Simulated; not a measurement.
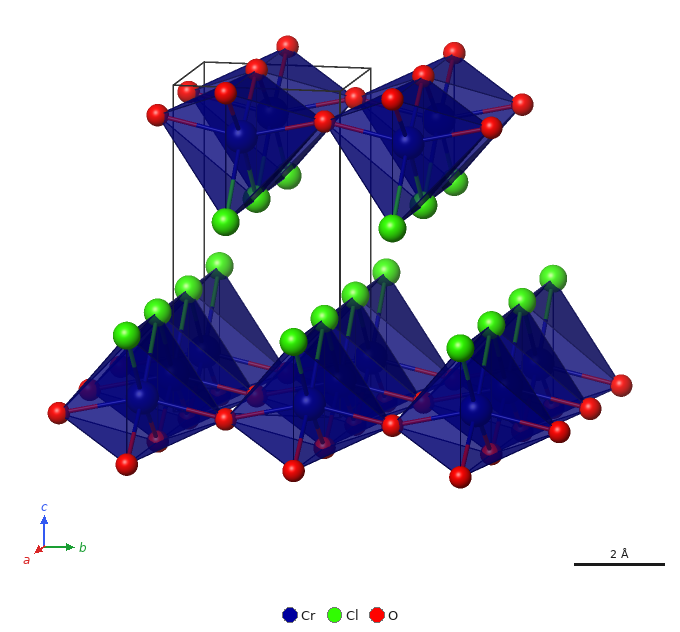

*The structure as given in the input (polyhedral view of the cell of the calculation, repeated 2 × 2 × 1, seen slightly off an axis; polyhedra are completed across the faces of the cell).*

**Field-gradient calculation of CrClO**

CrClO (Pmmn, 6 atoms in the cell), computed with DFT r2SCAN+D3(BJ), scalar-relativistic, plane waves, PAW, spin-polarised.

The structure derives from a Materials Project entry. Figures and captions count atoms from 1; the log counts them from 0 in places.

**Input file**
```yaml
crystal:
  lattice:
    - [3.1674548684, 0.0, 0.0]
    - [0.0, 3.8360704962, 0.0]
    - [0.0, 0.0, 7.4264302022]
  atoms:
    - { symbol: Cr, position: [0.0, 0.0, 0.1126719572], spin: 2.67 }
    - { symbol: Cr, position: [0.5, 0.5, 0.8873280428], spin: 2.67 }
    - { symbol: Cl, position: [0.0, 0.5, 0.6610285727] }
    - { symbol: Cl, position: [0.5, 0.0, 0.3389714273] }
    - { symbol: O, position: [0.5, 0.0, 0.9435872969] }
    - { symbol: O, position: [0.0, 0.5, 0.0564127031] }
basis:
  ecutwfc: 500
  ecutrho_ratio: 4
kpoints:
  mp_grid: { grid: [10, 8, 4] }
hamiltonian:
  xc: r2scan
  dispersion: d3bj
scf:
  occupations: { method: gaussian, width: 0.05 }
output:
  forces: true
  stress: true
  eigenvalues: true
  populations: true
  efg:
    contact_densities: true
    quadrupole_moments_barn: { O: -0.02558, Cl: -0.08112, Cr: -0.15 }
magnetization:
  spin_polarized: true
checkpoint:
  read: start.run
  write: ck
  compress: false
  write_wavefunctions: false
  write_every: 100000
```

Run on 4 threads of AMD EPYC (Zen 5), 64 GiB of memory available, shared host.

Command:
```bash
dft run input.yaml --threads 4 --pin off --max-ram 10240MiB --backend cpu --events-out ev --progress --plain --runs-dir out
```

**Log**
```
Warning: the engine holds no damping parameters fitted to this dispersion correction and functional, so the run takes those fitted to r2scan beside the three-body term, which d3bj leaves out (hamiltonian.dispersion, under Limitations)
Engine: dft, x86_64-unknown-linux-gnu
Pseudopotentials: kind: paw
Pseudopotential: Cr, paw, valence charge 14, recommended cutoff 500 eV (meta_gga), Cr.paw
Pseudopotential: Cl, paw, valence charge 7, recommended cutoff 500 eV (meta_gga), Cl.paw
Pseudopotential: O, paw, valence charge 6, recommended cutoff 500 eV (meta_gga), O.paw
Functional definition: r2SCAN
  parameter k0 = 0.174
  parameter k1 = 0.065
  parameter a1 = 4.9479
  exchange = r2scan_x(k0 = k0, k1 = k1, a1 = a1)
  correlation = r2scan_c
Crystal: 6 atoms, lattice volume = 90.235 Å³
Basis set: ecut = 500 eV, 2277 PW (Γ), exchange–correlation on 96×120×240 points (64 copies of the dense FFT grid, shifted against one another)
Bands: 36, of which v1, the nominal top of the filled ones, is band 27 counted from 1 (26 counted from 0)
Symmetry: 8 space group operations
Space group: Pmmn (ITA 59), of the structure as read, at distance tolerance 4.5e-5 Å
Magnetic group: BNS 59.405 (UNI 503), of the structure as read, at distance tolerance 4.5e-5 Å
k-points: 90 of 320
Non-local potential: Cr, projectors of the file, l = 0: 3, l = 1: 2, l = 2: 3, l = 3: 1
Non-local potential: Cl, projectors of the file, l = 0: 2, l = 1: 2, l = 2: 2
Non-local potential: O, projectors of the file, l = 0: 2, l = 1: 2, l = 2: 1
PAW form: soft (Blöchl's): semilocal exchange-correlation on the pseudo side does not see the compensation charge
PAW frozen core: Cr, regenerated for the run's functional (the file was generated under x = pbe(κ = 0.804, μ = 0.2195149727645171), c = pbe(β = 0.06672455060314922))
PAW frozen core: Cl, regenerated for the run's functional (the file was generated under x = pbe(κ = 0.804, μ = 0.2195149727645171), c = pbe(β = 0.06672455060314922))
PAW frozen core: O, regenerated for the run's functional (the file was generated under x = pbe(κ = 0.804, μ = 0.2195149727645171), c = pbe(β = 0.06672455060314922))
PAW one-centre angular grid: Cr, 590 points (default); XC on 160 Gauss nodes
PAW one-centre angular grid: Cl, 302 points (default); XC on 160 Gauss nodes
PAW one-centre angular grid: O, 302 points (default); XC on 160 Gauss nodes
Initial density: read from a saved state, or passed on in memory by an earlier SCF of this step, an earlier step, the calling program or the single point that the run made first
Stability of the state it starts from, as read at its close in the collinear treatment: not read, because the mixer in use, unlike msr1, does not test its closes by its own steps (another_mixer); its run was given moments
Starting moments: Σ|m| = 5.34 μB on 2 of 6 sites; this step starts from the density that it was given
Initial wavefunctions: pseudopotential atomic-orbital guess
Functional: x = r2scan, c = r2scan; τ floored in thin density (d = 2e-4 eV/Å³)
iter 1 solved again at ethr=1.72e-7 eV; its pass at ethr=3.10e-3 eV (dr2=9.28e-5 eV) is discarded
SCF iter   1: F=—  HF=-10077.041550 eV  |F-HF|=—  |Δ(HF+E_count)|=         —  Δρ=6.42e-7 (↑5.46e-7 ↓6.42e-7)  dr2=9.85e-10  dr2_τ=3.16e-11  dr2_m=9.92e-12  M=6.000 μB ∫|m|=6.155 μB  β_m=1.20  ethr=1.72e-7  ⟨swp⟩=3.4  Hψ=43528  notcnv=0
eigensolver tolerance schedule: the retry pair's looser diagonalisation over-reported the residual by 94223.86 of it (diagonalisation noise at an unbounded share of the residual, at the tolerance the schedule requests for it); recorded, not acted on — ethr = c·dr2/N_el stays at c = 1.0e-1
preconditioner: auto → Resta (q_TF=auto, 2.505 Å⁻¹)  ε∞=5.7  [insulator: Δε(μ)=1.556 eV  Ē_g=11.084 eV  σ=0.050 eV  W_gap=1.00  n_scr=20 (ndim 8)  ℏωp=24.1 eV  f_vac=0.092  D(μ)=0.00/eV (n_scr^D=0)  ε∞_Penn≈5.7]
spin=Collinear: Resta preconditioning applied to the charge; magnetization (m = ρ↑ − ρ↓) channel mixes plain (no charge-response kernel on spin).
SCF iter   2: F=-10077.041550 eV  HF=-10077.041550 eV  |F-HF|=1.93e-10  |Δ(HF+E_count)|=   7.58e-8  Δρ=4.66e-7 (↑3.75e-7 ↓4.66e-7)  dr2=3.93e-10  dr2_τ=4.25e-11  dr2_m=8.19e-12  M=6.000 μB ∫|m|=6.155 μB  ethr=1.82e-12  ⟨swp⟩=7.3  Hψ=23510  notcnv=0
SCF 1 converged in 2 iterations: F = -10077.041550 eV  dr2 = 3.93e-10
  greatest PAW one-centre occupation: 1.000 electrons in one spin orbital (limit 2), on the Cr atom at site 1 (counted from 0), in its partial waves of l = 0
this state was not tested for a lower state beside it, because the mixer in use, unlike msr1, does not test its closes by its own steps (another_mixer; see scf.mixing.algorithm and scf.lower_state_search)
SCF converged after 2 iterations
Magnetization: 6.0000 μB (30.0000 up, 24.0000 down)
Absolute magnetization: 6.1540 μB (∫|ρ↑−ρ↓|, with the PAW one-centre terms)
Spin contamination: 0.0371 ħ² per cell (⟨S²⟩ above its minimum at these occupations)
Per-site moments (μB) at R_I (Å): [(2.4258497429983805, 0.8097429199662435), (2.425849742998381, 0.8097429199662434), (0.011574528544785856, 0.9525624130145574), (0.011574528544785757, 0.9525624130145576), (0.02509389989025594, 0.8097429199662434), (0.0250938998902556, 0.8097429199662435)]
Free energy (F): -10077.041550 eV
Harris-Foulkes:  -10077.041550 eV  (|F-HF|=1.93e-10)
Internal energy: -10077.041550 eV  (E = F + TS)
E sigma→0 (E₀):  -10077.041550 eV
Fermi energy:    8.275255 eV
--- Per-component energies (eV) ---
  E_band       = -682.037042
  E_kinetic    = 1357.138483
  E_local      = -7296.331662  (includes V_loc(G=0)·N_el)
  E_nonlocal   = 315.426642
  E_hartree    = 3163.369556
  E_xc         = -628.709638
  E_vxc        = -877.109385  (∫ρ·V_xc dr)
  E_paw        = -4061.460840  (= ΣΔE_a)
  E_vpaw       = -559.766021  (= ΣTr[D̂ρ^β])
  E_aug_tail   = 0.002452  (compensation charges beyond the density's cutoff)
  E_vtau       = 51.864155  (kinetic-family band-sum trace: ∫τ·v_τ [+ j·A + Jᵃ·Aᵃ] dr)
  E_ewald      = -2924.996999
  E_disp       = -0.598192  (pairwise vdW)
  E_core_change = -0.881350  (= ΣΔE_core)
  E_smearing   = -0.000000  (= −TS)
  E_closure    = -0.000000  (closes the sum)
  Σ components = -10077.041550   (vs F -10077.041550, Δ=0.00e0)
--- Forces (eV/Å), atoms counted from 1 ---
  atom   1  Cr     0.00000000     0.00000000     0.01225103
  atom   2  Cr     0.00000000     0.00000000    -0.01225103
  atom   3  Cl     0.00000000     0.00000000     0.01110489
  atom   4  Cl     0.00000000     0.00000000    -0.01110489
  atom   5  O      0.00000000     0.00000000    -0.00828811
  atom   6  O      0.00000000     0.00000000     0.00828811
  max |Σ_I F_I| component: 0.00e0 eV/Å
--- Stress (GPa, compression-positive) ---
        2.114751       0.000000       0.000000
        0.000000       2.067922       0.000000
        0.000000       0.000000       2.054602
  P = ⅓ Tr σ = 2.0791 GPa (20.791 kbar)
--- PAW observables at the nuclei: V_zz in 10²¹ V/m², potentials from the cell's mean, atoms counted from 1 ---
  atom   1  Cr V_zz =    -2.289380   η = 0.2157   by run symmetry: allowed   C_q = +8.3035 MHz
            electrostatic potential = -2855.273121 V   contact ρ = 76240.425898 e/Å³   contact ρ_s (e/Å³): all electrons -1.363063, valence +4.633786
  atom   2  Cr V_zz =    -2.289380   η = 0.2157   by run symmetry: allowed   C_q = +8.3035 MHz
            electrostatic potential = -2855.273121 V   contact ρ = 76240.425898 e/Å³   contact ρ_s (e/Å³): all electrons -1.363063, valence +4.633786
  atom   3  Cl V_zz =   -10.242092   η = 0.0005   by run symmetry: allowed   C_q = +20.0896 MHz
            electrostatic potential = -1776.418985 V   contact ρ = 24061.682153 e/Å³   contact ρ_s (e/Å³): all electrons +0.186305, valence +0.189059
  atom   4  Cl V_zz =   -10.242092   η = 0.0005   by run symmetry: allowed   C_q = +20.0896 MHz
            electrostatic potential = -1776.418985 V   contact ρ = 24061.682153 e/Å³   contact ρ_s (e/Å³): all electrons +0.186305, valence +0.189059
  atom   5  O  V_zz =    -2.008644   η = 0.5484   by run symmetry: allowed   C_q = +1.2424 MHz
            electrostatic potential = -621.707624 V   contact ρ = 2151.406171 e/Å³   contact ρ_s (e/Å³): all electrons +0.099935, valence +0.145258
  atom   6  O  V_zz =    -2.008644   η = 0.5484   by run symmetry: allowed   C_q = +1.2424 MHz
            electrostatic potential = -621.707624 V   contact ρ = 2151.406171 e/Å³   contact ρ_s (e/Å³): all electrons +0.099935, valence +0.145258
--- Band table (eV; the first three rows and the last of 180) ---
  k-point 0 ↑: bands = ["-68.5288", "-68.5114", "-38.7599", "-38.7411", "-38.7233", "-38.7011", "-38.6803", "-38.6683", "-13.3905", "-12.1296", "-8.8617", "-8.5365", "0.5991", "1.0103", "1.5782", "1.7719", "3.1701", "3.3313", "3.9724", "4.2169", "4.4182", "4.5731", "4.8973", "5.1702", "5.4567", "5.7807", "5.9599", "6.2325", "7.0224", "7.2826", "9.2771", "9.6744", "9.9216", "10.0295", "13.2831", "14.6935"]
  k-point 1 ↑: bands = ["-68.5288", "-68.5113", "-38.7599", "-38.7411", "-38.7233", "-38.7011", "-38.6803", "-38.6683", "-13.3896", "-12.1296", "-8.9115", "-8.4832", "0.5992", "0.8440", "1.7572", "1.7734", "3.1476", "3.4932", "3.9082", "4.2912", "4.4300", "4.6394", "4.6697", "5.1703", "5.3699", "5.7991", "5.9598", "6.2377", "6.8720", "7.4154", "9.2484", "9.7142", "9.8919", "10.0761", "13.6606", "14.7638"]
  k-point 2 ↑: bands = ["-68.5288", "-68.5113", "-38.7599", "-38.7411", "-38.7233", "-38.7011", "-38.6804", "-38.6683", "-13.3888", "-12.1296", "-8.9512", "-8.4400", "0.5992", "0.7290", "1.7750", "1.8780", "3.1263", "3.8189", "3.8638", "4.2312", "4.3362", "4.4521", "4.7961", "5.1704", "5.2522", "5.8125", "5.9597", "6.2428", "6.7708", "7.4981", "9.2286", "9.7451", "9.8735", "10.1113", "14.3277", "14.7152"]
  k-point 89 ↓: bands = ["-64.8366", "-64.8366", "-35.1306", "-35.1306", "-34.9655", "-34.9655", "-34.9462", "-34.9462", "-12.1802", "-12.1802", "-8.0309", "-8.0309", "0.4461", "0.4461", "2.2890", "2.2890", "2.8779", "2.8779", "3.0460", "3.0460", "3.7033", "3.7033", "4.7487", "4.7487", "10.2259", "10.2259", "10.7278", "10.7278", "11.0602", "11.0602", "11.4629", "11.4629", "12.1582", "12.1582", "15.7918", "15.7918"]
--- Löwdin populations: 6 sites ---
  site symbol       q [e]    m [muB]
     0     Cr     12.7770     2.8728
     1     Cr     12.7770     2.8728
     2     Cl      7.2856     0.0294
     3     Cl      7.2856     0.0294
     4      O      6.7892     0.0449
     5      O      6.7892     0.0449
  spilling = 0.005489 (of n_electrons = 54.000000)
```

**File populations.tsv**
```
# site	symbol	l	j	q_up	q_dn
# orbitals = lowdin
# n_electrons = 54.000000
# spilling = 0.005489
0	Cr	0_3S	-	0.996369	0.996388
0	Cr	0_4S	-	0.217659	0.184033
0	Cr	1_3P	-	2.996262	2.996459
0	Cr	2_3D	-	3.614617	0.775206
1	Cr	0_3S	-	0.996369	0.996388
1	Cr	0_4S	-	0.217659	0.184033
1	Cr	1_3P	-	2.996262	2.996459
1	Cr	2_3D	-	3.614617	0.775206
2	Cl	0_3S	-	0.942749	0.939607
2	Cl	1_3P	-	2.714756	2.688464
3	Cl	0_3S	-	0.942749	0.939607
3	Cl	1_3P	-	2.714756	2.688464
4	O	0_2S	-	0.880641	0.875312
4	O	1_2P	-	2.536422	2.496857
5	O	0_2S	-	0.880641	0.875312
5	O	1_2P	-	2.536422	2.496857
```

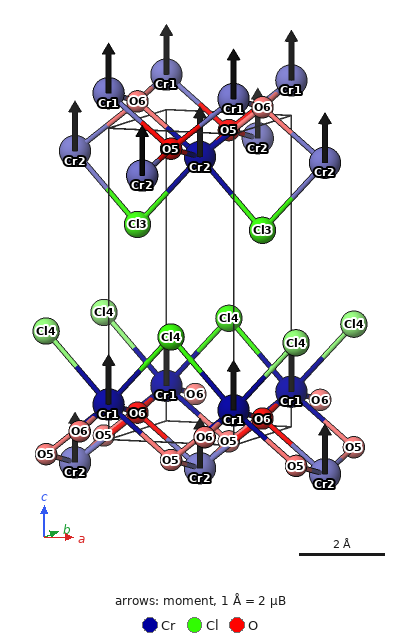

*Magnetic moments of the sites as black arrows (ball-and-stick view of the cell of the calculation, seen slightly off an axis; neighbours outside the cell are drawn fainter; atoms are numbered from 1 in the order of the input); small moments hardly show. The run is collinear, so the axis drawn is arbitrary.*

Site moments: Cr1, Cr2 (2.43 μB). They are counted near the atoms and needn't add up to the moment of the cell.

**Results in brief**

| quantity | value |
| --- | --- |
| outcome | converged |
| space group (tolerance 0.01 Å) | Pmmn (59) |
| electrons treated | 54 |
| free energy | −10077.0415 eV |
| Fermi energy | 8.275 eV |
| gap on the k-point mesh | 1.56 eV |
| net moment of the cell | 6.00 μB |
| integrated absolute moment | 6.15 μB |
| pressure | 2.08 GPa |
| field gradient V_zz (10²¹ V/m²) | Cr −2.29, Cr −2.29, Cl −10.24, Cl −10.24, O −2.01, O −2.01 |
| largest force (length of the vector) | 0.012 eV/Å |
| wall time | 5.1 s (CPU time 18 s) |
| peak memory | 1.1 GiB |

Notes on the run: the state was not tested for a lower one; the dispersion correction has no parameters fitted for this combination and takes those fitted for r2SCAN with other terms. Semilocal DFT without U tends to delocalise the d electrons of such compounds and to underestimate the gap.
